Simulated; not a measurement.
# NaCl: how the functional changes the phonons

NaCl, cubic, space group Fm3̄m (No. 225). Each set was computed at the lattice constants that its functional gives at zero pressure. Both runs share their settings: phonons from force constants that density-functional perturbation theory gave on 4 × 4 × 4 wavevectors.

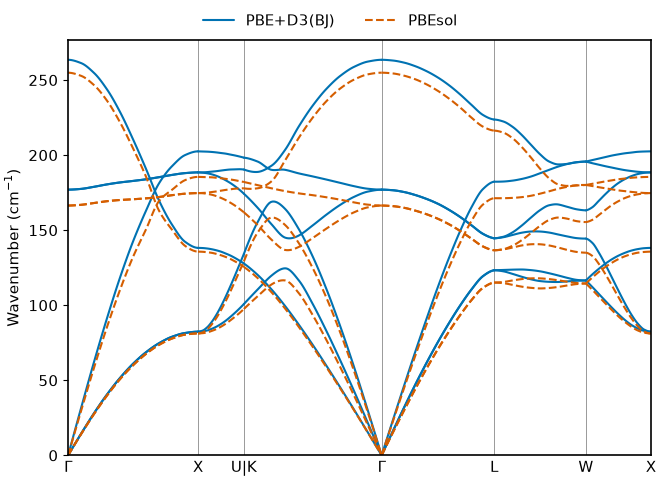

| functional | lattice constants | highest frequency on the path |
| --- | --- | --- |
| PBE+D3(BJ) | a = 5.578 Å | 264 cm⁻¹ |
| PBEsol | a = 5.602 Å | 255 cm⁻¹ |

PBE+D3(BJ) has the smaller cell and the higher top frequency, PBEsol the larger cell and the lower: 1.3 % more volume goes with a top frequency 3.3 % lower. At X the lowest branch lies at 82.4 cm⁻¹ (PBE+D3(BJ)) and 81.2 cm⁻¹ (PBEsol).

Measured cost of the runs behind these results (DFPT phonons, NaCl, 2 atoms, k-mesh 8×8×8, cutoff 420 eV, q-mesh 4×4×4), on shared hosts:

| level | hardware | wall time |
| --- | --- | --- |
| PBE+D3(BJ) | 4 threads of Intel Xeon Platinum 8175M at 2.50GHz (Skylake/Cascade Lake) | 58 s |
| PBEsol | 4 threads of Arm Neoverse V1 | 70 s |
